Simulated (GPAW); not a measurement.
# Cost against accuracy in the optics of AgI (Iodargyrite), part 2 of 2

Settings are changed, step by step, from a base run on AgI (Iodargyrite). The cell comes from an older database entry, whose edges can differ from later determinations, mostly by under a per cent.

GPAW 26.7.0; DFT, PBE, plane-wave PAW (GPAW data sets), scalar-relativistic, RPA, optical limit.

So far. Step 7 (Scissors of 1.2 eV): ε∞ goes from 4.93 to 4.18 and the main peak goes from 6.09 to 7.29 eV, at about the same cost with the bands' step included (this step alone took 1.9 min, against 1.8 min).

The database entry behind the starting cell is an old determination (1935), so it need not match the best structure at ambient conditions.

## 8. Scissors of 1.6 eV (continued)

The runs together, line E ∥ x. Im ε, E ∥ x against photon energy; read off at these points:

```csv
photon energy (eV),base run,scissors of 1.6 eV
0.00,0,0
0.50,0.0447,0.0108
1.00,0.162,0.0231
1.50,0.583,0.0396
2.00,1.14,0.0671
2.50,1.45,0.145
2.62,1.86,0.197
3.00,1.45,0.780
3.50,2.66,1.09
4.00,3.66,1.08
4.50,4.06,1.44
4.70,4.28,1.72
5.00,3.65,2.44
5.50,3.84,3.95
6.00,5.21,3.86
6.07,5.42,4.04
6.50,4.61,3.86
7.00,4.58,3.74
7.50,4.23,4.77
7.67,4.28,5.44
8.00,3.98,4.56
8.50,2.82,4.46
9.00,2.74,4.25
9.50,2.10,4.26
10.00,1.78,3.20
10.50,1.66,2.67
11.00,1.33,2.36
11.50,1.27,1.81
12.00,0.974,1.73
12.50,0.874,1.37
13.00,0.830,1.32
13.50,0.768,1.03
```

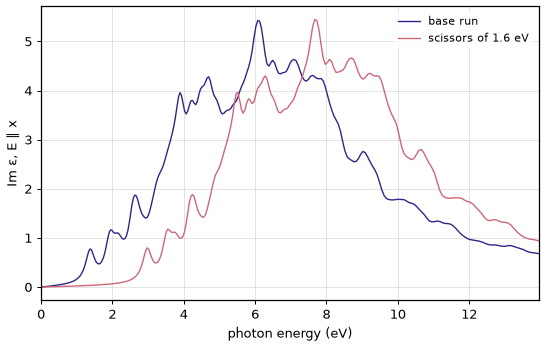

Im ε, E ∥ x, plotted against photon energy.

ε∞ goes from 4.93 to 4.00 and the main peak goes from 6.09 to 7.69 eV, at about the same cost with the bands' step included (this step alone took 1.8 min, against 1.8 min).

## 9. Scissors of 2 eV

File df.py:

```python
from gpaw.response.df import DielectricFunction

df = DielectricFunction('full.gpw', frequencies={'type': 'nonlinear', 'domega0': 0.03, 'omega2': 8},
                        ecut=50,
                        eta=0.15,
                        nbands=120,
                        eshift=2.0,
                        txt='df.txt')
for direction in ['x', 'z']:
    df.get_dielectric_function(xc='RPA', direction=direction, filename=f'df_{direction}.csv')
```

Launch:

```bash
$ OMP_NUM_THREADS=1 python df.py
```

Numbers of over 12 decimals in the logs are rounded to 6 here.

The log of the run:

```text
Using integrator: PointIntegrator
NonLinearFrequencyDescriptor(from 0.000 to 98.221 eV, 539 points)
Nonperiodic BCs:  [False False False]
Using integrator: PointIntegrator
NonLinearFrequencyDescriptor(from 0.000 to 98.221 eV, 539 points)
Nonperiodic BCs:  [False False False]

Calculating chi0 body with:
    Ground state adapter containing:
    Number of spins: 1
    Number of kpoints: 324
    Number of irreducible kpoints: 43
    Number of completely occupied states: 24
    Number of partially occupied states: 24

    Linear response parametrization:
    q_c: [0.0, 0.0, 0.0]
[...]
Calculating chi0 optical extensions with:
    Ground state adapter containing:
    Number of spins: 1
    Number of kpoints: 324
    Number of irreducible kpoints: 43
    Number of completely occupied states: 24
    Number of partially occupied states: 24

    Linear response parametrization:
    Number of frequency points: 539
    Planewave cutoff: 50.0
    Number of bands: 120
    Number of planewaves: 111
    Broadening (eta): 0.15
Integrating chi0 head and wings.

Symmetries of q_c:
    Direct symmetries (Uq -> q): 6
    Indirect symmetries (TUq -> q): 6
In total 12 allowed symmetries.

43 groups of equivalent kpoints. 86.728395% reduction.

Integral kind: spectral function wings
```

Wall time 1.9 min (1 thread of Arm Neoverse V1, shared host); peak memory 0.57 GiB.

This step gave:

```
electronic dielectric constant ε∞, mean over x, y and z (by symmetry where fewer were run) : 3.849
main peak of Im epsilon, first axis                                                        : 8.097 eV
```

The runs together, line E ∥ x. The Im ε, E ∥ x by photon energy; read off at these points:

```csv
photon energy (eV),base run,scissors of 2 eV
0.0,0,0
1.0,0.162,0.0182
2.0,1.14,0.0472
2.6,1.83,0.0891
3.0,1.45,0.189
4.0,3.66,1.16
4.7,4.28,1.81
5.0,3.65,1.47
6.0,5.21,3.68
7.0,4.58,3.68
8.0,3.98,5.23
9.0,2.74,4.61
10.0,1.78,4.05
11.0,1.33,2.79
12.0,0.974,1.83
13.0,0.830,1.36
```

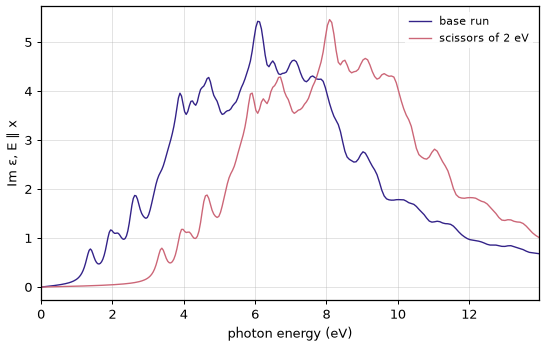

Im ε, E ∥ x against photon energy.

ε∞ goes from 4.93 to 3.85 and the main peak goes from 6.09 to 8.10 eV, at about the same cost with the bands' step included (this step alone took 1.9 min, against 1.8 min).

## 10. The ladder

Times include the step that made the bands; memory is that of the last step alone.

Times are for 1 thread of Arm Neoverse V1, shared host. The runs compared:

```csv
no.,run,"electronic dielectric constant ε∞, mean over x, y and z (by symmetry where fewer were run)","main peak of Im epsilon, first axis (eV)",time,memory (GiB)
1,"dielectric function, RPA",4.935,6.094,15 min,0.57
2,scissors of 0.4 eV,4.634,6.495,15 min,0.57
3,scissors of 0.8 eV,4.389,6.895,15 min,0.57
4,scissors of 1.2 eV,4.183,7.293,15 min,0.57
5,scissors of 1.6 eV,4.004,7.694,15 min,0.57
6,scissors of 2 eV,3.849,8.097,15 min,0.57
```

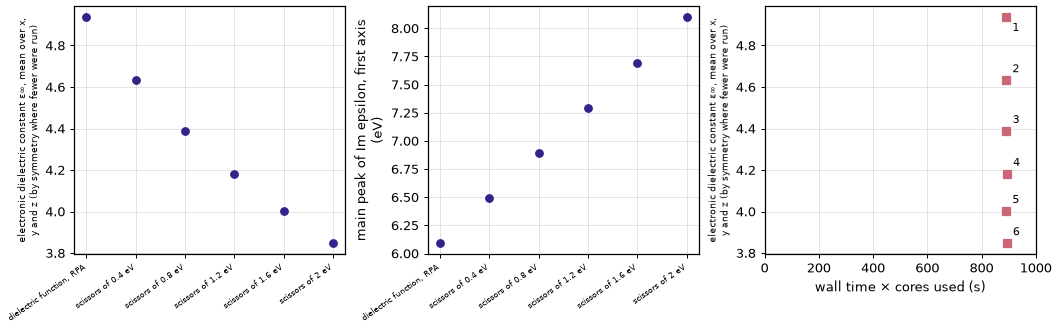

The series as plots; the last panel sets the first result against cost, with the runs numbered as in the table.

## 11. Outcome

| Property | Result |
| --- | --- |
| electronic dielectric constant ε∞, mean over x, y and z (by symmetry where fewer were run) (RPA) | 4.93 |
| main peak of Im epsilon, first axis | 6.09 eV |

ε∞ moves most in “scissors of 2 eV” (-22 %), “scissors of 1.6 eV” (-19 %) and “scissors of 1.2 eV” (-15 %). On the mesh the gap is 1.37 eV and the least direct gap 1.37 eV. Across the runs of step 10 the electronic dielectric constant ε∞, mean over x, y and z (by symmetry where fewer were run) runs from 3.85 (scissors of 2 eV) to 4.93 (dielectric function, RPA). Excitons and phonon-assisted transitions are missing; PBE gaps are as a rule too small, which pulls the onset down and ε∞ up. Spin-orbit coupling is left out although heavy atoms are present. The sum runs over mesh points, so small or evenly spaced maxima can still be ripples of the mesh. In this version of GPAW the matrix elements of the optical limit are incomplete, which can lower ε − 1 by up to a tenth where first-row anions or d states rule, and shift it by more in d metals.

[Machine, clock and banner lines and Python warnings are left out of the logs.]

[Logs are printed without paths, hosts, clocks, repeated set-up lines and the standing remarks that a program may print on its own settings, such as how far it seeks lower states.]

[Hosts, paths, dates, database ids (printed as entryN), source tags and the programs' standing remarks are cut or masked in the printed files.]
